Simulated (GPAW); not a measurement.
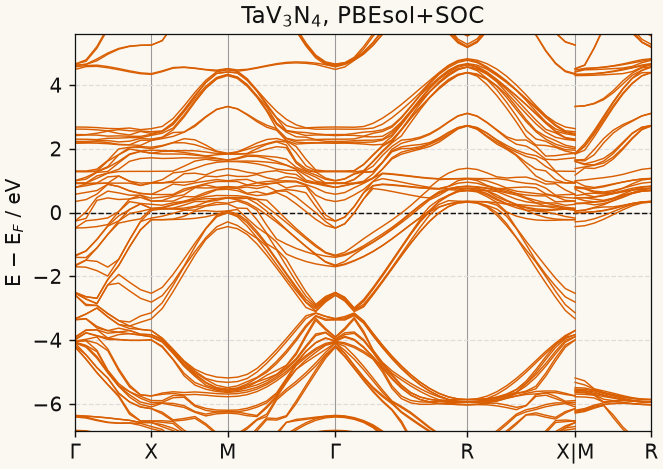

Band structure. Energies are counted from the Fermi level.

What lattice type does the k path imply?

A simple cubic lattice: the path Γ–X–M–Γ–R–X|M–R runs through the special points of its Brillouin zone.

Calculation on TaV₃N₄, space group Pm-3m (No. 221), 8 atoms in the cell; cubic a = 4.220 Å.

Method: PBEsol, PAW data sets generated in the run's folder for this functional, collinear spin, ferromagnetic start, spin-orbit coupling, 6×6×6 k mesh, 800 eV cutoff, Fermi-Dirac smearing of 0.05 eV (GPAW 26.7.0).

Does this material conduct, going by its bands?

A metal: bands cross the Fermi level along this path.

Which levels at Γ lie nearest to the Fermi level?

At Γ the nearest levels lie 0.27 eV below and 0.35 eV above the Fermi level.

Spin-orbit coupling was added after a scalar SCF, so levels and gaps hold it while energy, forces, pressure and moments don't. This program's spin-orbit splittings come out too wide for heavy elements. The magnetic state is the one that this start led to; another may lie lower. The run is magnetic, so time reversal doesn't pair the spinor levels. The k mesh is thin for a metal, so its Fermi level is uncertain. The cell is at −9 GPa in this functional. The cell comes from a database of computed structures, and whether it is the stable form of this composition wasn't checked. Bands are joined in order of energy, so crossings between the computed points show as kinks or gaps.

Cost: the PBEsol band structure behind this (8 atoms in its input) took 12 min (wall time) on one thread of Arm Neoverse V2. The host was shared with other jobs.
